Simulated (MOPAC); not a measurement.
# OsO4 (osmium tetroxide) at PM6-D3

We compute a geometry optimisation of OsO4 (osmium tetroxide). 

The results are computed with MOPAC 23.2.5.

4 further runs of the same task are left out: 4 set aside as unsound or not needed.

**Experimental background.**

From CRC Handbook of Chemistry and Physics, for the gas at 298.15 K: heat of formation -80.6 kcal/mol.

How close the calculation comes is told below.

### 1 The molecule

OsO4 has 5 atoms, charge 0, and is taken as a singlet. As SMILES, `[O]=[Os](=[O])(=[O])=[O]`. All atoms were displaced at random from a relaxed shape. The run starts from this shape.

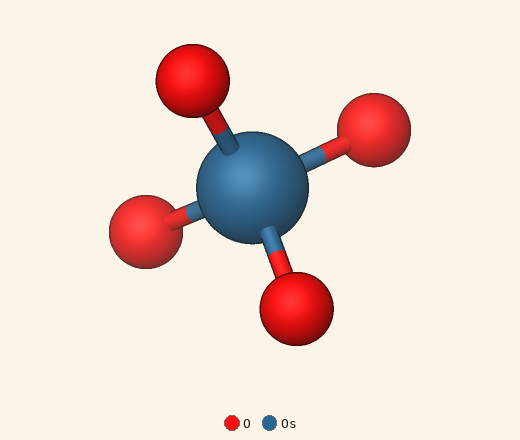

Viewed from a chosen angle; oxygen red, osmium blue.

### 2 A geometry optimisation at PM6-D3

Input file input.mop:

```
pm6-d3 singlet ef gnorm=0.05 mullik disp bonds cycles=300 threads=1 aux(precision=6)
job O4Os

O     -0.860879    -0.127472     1.373320
Os    -0.000824     0.004914     0.006336
O      1.353473    -0.851190     0.149987
O     -0.859292    -0.566821    -1.235538
O      0.349064     1.556316    -0.248067
```

Launch:

```
mopac input.mop
```

input.out:

```text
MOPAC v23.2.5
PM6-D3 CALCULATION RESULTS

 *  PM6-D3     - CORRECT DISPERSION USING D3 METHOD
 *  SINGLET    - SPIN STATE DEFINED AS A SINGLET
 *  EF         - USE EF ROUTINE FOR MINIMUM SEARCH
 *  THREADS=1  - MULTI-THREADING NOT USED
 *  CYCLES=    - DO A MAXIMUM OF 300 STEPS
 *  GNORM      - EXIT WHEN GRADIENT NORM DROPS BELOW 0.050
 *  AUX        - OUTPUT AUXILIARY INFORMATION
 *  DISP       - PRINT DISPERSION AND HYDROGEN BOND ENERGIES
 *  BONDS      - FINAL BOND-ORDER MATRIX TO BE PRINTED
 *  MULLIK     - THE MULLIKEN ANALYSIS TO BE PERFORMED
pm6-d3 singlet ef gnorm=0.05 mullik disp bonds cycles=300 threads=1 aux(precision=6)
 job O4Os

   ATOM   CHEMICAL          X               Y               Z
  NUMBER   SYMBOL      (ANGSTROMS)     (ANGSTROMS)     (ANGSTROMS)

     1       O         -0.86087900  *  -0.12747200  *   1.37332000  *
     2      Os         -0.00082400  *   0.00491400  *   0.00633600  *
     3       O          1.35347300  *  -0.85119000  *   0.14998700  *
     4       O         -0.85929200  *  -0.56682100  *  -1.23553800  *
     5       O          0.34906400  *   1.55631600  *  -0.24806700  *

          CARTESIAN COORDINATES

    NO.       ATOM           X           Y           Z

     1         O         -0.8609     -0.1275      1.3733
     2        Os         -0.0008      0.0049      0.0063
     3         O          1.3535     -0.8512      0.1500
     4         O         -0.8593     -0.5668     -1.2355
     5         O          0.3491      1.5563     -0.2481

           Empirical Formula: O4 Os  =     5 atoms

      MOLECULAR POINT GROUP   :   C1

 SINGLET STATE CALCULATION

      RHF CALCULATION, NO. OF DOUBLY OCCUPIED LEVELS = 16

          Geometry optimization using EF

          DIAGONAL MATRIX USED AS START HESSIAN

 CYCLE:     1 TIME:   0.000 TIME LEFT:  2.00D  GRAD.:   232.029 HEAT: -127.1555
 CYCLE:     2 TIME:   0.000 TIME LEFT:  2.00D  GRAD.:    29.969 HEAT: -147.8018
 CYCLE:     3 TIME:   0.008 TIME LEFT:  2.00D  GRAD.:    21.190 HEAT: -147.9766
 CYCLE:     4 TIME:   0.000 TIME LEFT:  2.00D  GRAD.:    11.149 HEAT: -148.0672
 CYCLE:     5 TIME:   0.008 TIME LEFT:  2.00D  GRAD.:     5.665 HEAT: -148.0982
 CYCLE:     6 TIME:   0.000 TIME LEFT:  2.00D  GRAD.:     4.109 HEAT: -148.1319
 CYCLE:     7 TIME:   0.000 TIME LEFT:  2.00D  GRAD.:     5.131 HEAT: -148.1524
 CYCLE:     8 TIME:   0.008 TIME LEFT:  2.00D  GRAD.:     2.284 HEAT: -148.1684
 CYCLE:     9 TIME:   0.000 TIME LEFT:  2.00D  GRAD.:     1.341 HEAT: -148.1720
 CYCLE:    10 TIME:   0.000 TIME LEFT:  2.00D  GRAD.:     1.298 HEAT: -148.1759
 CYCLE:    11 TIME:   0.000 TIME LEFT:  2.00D  GRAD.:     0.528 HEAT: -148.1768
 CYCLE:    12 TIME:   0.000 TIME LEFT:  2.00D  GRAD.:     0.320 HEAT: -148.1771
 CYCLE:    13 TIME:   0.008 TIME LEFT:  2.00D  GRAD.:     0.122 HEAT: -148.1771
 CYCLE:    14 TIME:   0.000 TIME LEFT:  2.00D  GRAD.:     0.071 HEAT: -148.1771
 CYCLE:    15 TIME:   0.000 TIME LEFT:  2.00D  GRAD.:     0.023 HEAT: -148.1771

     GRADIENT =  0.02292 IS LESS THAN CUTOFF =  0.05000

 -------------------------------------------------------------------------------
 pm6-d3 singlet ef gnorm=0.05 mullik disp bonds cycles=300 threads=1 aux(precision=6)
 job O4Os

     GEOMETRY OPTIMISED USING EIGENVECTOR FOLLOWING (EF).
     SCF FIELD WAS ACHIEVED

                              PM6-D3 CALCULATION

          FINAL HEAT OF FORMATION =       -148.17711 KCAL/MOL =    -619.97305 KJ/MOL

          TOTAL ENERGY            =     -32704.99506 KCAL/MOL = ELECTRONIC ENERGY + CORE-CORE REPULSION
          ENERGY OF ATOMS         =      32557.68379 KCAL/MOL
                              SUM =       -147.31126 KCAL/MOL
          DISPERSION ENERGY       =         -0.86585 KCAL/MOL
                              SUM =       -148.17711 KCAL/MOL = FINAL HEAT OF FORMATION

          TOTAL ENERGY            =      -1418.22281 EV
          ELECTRONIC ENERGY       =      -3632.01604 EV
          CORE-CORE REPULSION     =       2213.79322 EV
          COSMO AREA              =        102.50 SQUARE ANGSTROMS
          COSMO VOLUME            =         90.97 CUBIC ANGSTROMS

          GRADIENT NORM           =          0.02292          =       0.01025 PER ATOM
          IONIZATION POTENTIAL    =         12.621225 EV
          HOMO LUMO ENERGIES (EV) =        -12.621 -1.127
          NO. OF FILLED LEVELS    =         16
          MOLECULAR WEIGHT        =        254.1976         POINT GROUP:  Td

          MOLECULAR DIMENSIONS (Angstroms)

            Atom       Atom       Distance
            O     4    O     1     2.79154
            O     5    O     3     2.79152
            O     1    O     5     1.97352

          SCF CALCULATIONS        =         19

          WALL-CLOCK TIME         =      0.039 SECONDS
          COMPUTATION TIME        =      0.041 SECONDS

   ATOM   CHEMICAL          X               Y               Z
  NUMBER   SYMBOL      (ANGSTROMS)     (ANGSTROMS)     (ANGSTROMS)

     1       O         -0.91440846  *  -0.13780135  *   1.44728072  *
     2      Os         -0.00277385  *   0.00375087  *   0.00825455  *
     3       O          1.44210148  *  -0.89715415  *   0.15850625  *
     4       O         -0.91506170  *  -0.59789158  *  -1.30608600  *
     5       O          0.37645756  *   1.64769042  *  -0.26661392  *

                             CARTESIAN COORDINATES

   1    O       -0.914408464    -0.137801351     1.447280721
   2   Os       -0.002773851     0.003750873     0.008254548
   3    O        1.442101478    -0.897154152     0.158506253
   4    O       -0.915061702    -0.597891578    -1.306085995
   5    O        0.376457557     1.647690415    -0.266613921

           Empirical Formula: O4 Os  =     5 atoms

      MOLECULAR POINT GROUP   :   Td

                  EIGENVALUES
 -29.38796 -29.38757 -29.38743 -25.36510 -16.43623 -16.43583 -15.83207 -15.80184
 -15.80173 -15.80164 -13.28708 -13.28692 -13.28669 -12.62141 -12.62132 -12.62122
  -1.12659  -1.12622  -1.12601  -0.48793  -0.48704   2.40989   2.41009   2.41078
  12.63577

              NET ATOMIC CHARGES AND DIPOLE CONTRIBUTIONS

  ATOM NO.   TYPE          CHARGE      No. of ELECS.   s-Pop       p-Pop       d-Pop
    1          O          -0.811873        6.8119     1.64753     5.16434
    2         Os           3.247499        4.7525     0.29510     1.59653     2.86088
    3          O          -0.811881        6.8119     1.64753     5.16435
    4          O          -0.811873        6.8119     1.64752     5.16435
    5          O          -0.811871        6.8119     1.64753     5.16434
 DIPOLE           X         Y         Z       TOTAL
 POINT-CHG.    -0.001     0.001    -0.000     0.001
 HYBRID        -0.000    -0.000    -0.000     0.000
 SUM           -0.001     0.001    -0.000     0.001

          ATOMIC ORBITAL ELECTRON POPULATIONS

     Atom    s        px        py        pz      x^2-y^2     xz        z^2       yz        xy
    1  O   1.64753   1.70684   1.62388   1.83362
    2 Os   0.29510   0.53219   0.53217   0.53217   0.57253   0.54621   0.56292   0.61046   0.56874
    3  O   1.64753   1.83538   1.70481   1.62416
    4  O   1.64752   1.70696   1.65887   1.79852
    5  O   1.64753   1.63651   1.89826   1.62957

          BONDING CONTRIBUTION OF EACH M.O.

  1.2872  1.2872  1.2871  0.9892  1.3830  1.3830  0.3117  1.3632  1.3632  1.3632
  0.1214  0.1214  0.1214  0.7564  0.7564  0.7564 -1.7967 -1.7967 -1.7966 -1.8967
 -1.8967 -1.4801 -1.4801 -1.4802 -1.0275

            (VALENCIES)   BOND ORDERS

     1  O     (1.939)     2 Os 1.723     3  O 0.072     5  O 0.072     4  O 0.072

     2 Os     (6.894)     1  O 1.723     3  O 1.723     4  O 1.723     5  O 1.723

     3  O     (1.939)     2 Os 1.723     1  O 0.072     4  O 0.072     5  O 0.072

     4  O     (1.939)     2 Os 1.723     3  O 0.072     5  O 0.072     1  O 0.072

     5  O     (1.939)     2 Os 1.723     1  O 0.072     4  O 0.072     3  O 0.072

           MULLIKEN POPULATION ANALYSIS

        MULLIKEN POPULATIONS AND CHARGES

      NO.  ATOM   POPULATION      CHARGE
        1    O     6.898679     -0.898679
        2   Os     4.405270      3.594730
        3    O     6.898687     -0.898687
        4    O     6.898687     -0.898687
        5    O     6.898677     -0.898677

          Chemical-Potential Equalization

          Energy                    =                  NaN   kcal/mol
          Pot(1)                    =                  NaN   eV
          Dipole correction(1)      =                  NaN   au

 *                    *
 * JOB ENDED NORMALLY *
 *                    *

 TOTAL JOB TIME:             0.05 SECONDS

 == MOPAC DONE ==
```

Wall time 0.06 s (1 thread of Arm Neoverse V1, shared host).

The path in brief:

| step | energy from the first frame kept (eV) | largest force (eV/Å) |
| --- | --- | --- |
| 0 | 0.0000 | 5.2864 |
| 1 | -0.8953 | 0.8928 |
| 2 | -0.9029 | 0.7607 |
| 3 | -0.9068 | 0.3899 |
| 4 | -0.9082 | 0.1604 |
| 5 | -0.9096 | 0.1232 |
| 6 | -0.9105 | 0.1720 |
| 7 | -0.9112 | 0.0604 |
| 8 | -0.9114 | 0.0348 |
| 9 | -0.9115 | 0.0386 |
| 10 | -0.9116 | 0.0160 |
| 11 | -0.9116 | 0.0119 |
| 12 | -0.9116 | 0.0045 |
| 13 | -0.9116 | 0.0022 |
| 14 | -0.9116 | 0.0006 |

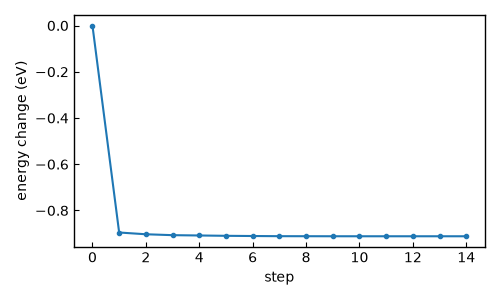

Energy along the run.

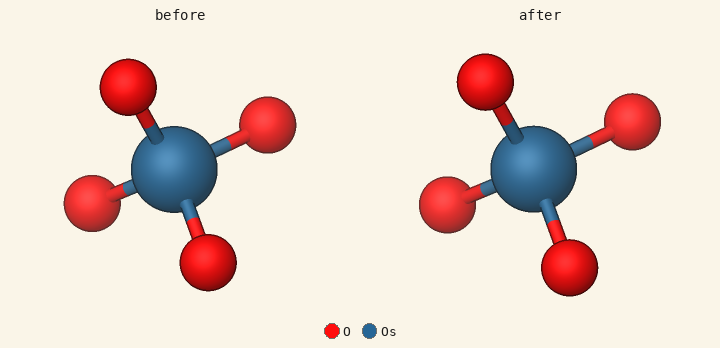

Before and after, at one scale.

After the run. Bond lengths: O1–Os2 1.709 Å, Os2–O3 1.709 Å, Os2–O4 1.709 Å, Os2–O5 1.709 Å. Angles: O1–Os2–O3 109.5°, O1–Os2–O4 109.5°, O1–Os2–O5 109.5°, O3–Os2–O4 109.5°, O3–Os2–O5 109.5°, O4–Os2–O5 109.5°.

### 3 Outcome

At PM6-D3:

| quantity | value |
| --- | --- |
| total energy at the end | -52.11873 Eh |
| dipole moment | 0.00 D |
| HOMO energy | -12.62 eV |
| LUMO energy | -1.13 eV |
| HOMO–LUMO gap | 11.49 eV |
| dispersion energy | -3.62 kJ/mol |
| heat of formation | -148.2 kcal/mol |

What this shows: At the final geometry: Bond lengths: O1–Os2 1.709 Å, Os2–O3 1.709 Å, Os2–O4 1.709 Å, Os2–O5 1.709 Å. Angles: O1–Os2–O3 109.5°, O1–Os2–O4 109.5°, O1–Os2–O5 109.5°, O3–Os2–O4 109.5°, O3–Os2–O5 109.5°, O4–Os2–O5 109.5°. The optimisation took 14 steps and changed the energy by -0.912 eV. The measured heat of formation at 298 K is -80.6 kcal/mol (CRC Handbook of Chemistry and Physics); the method is off by -67.6 kcal/mol.
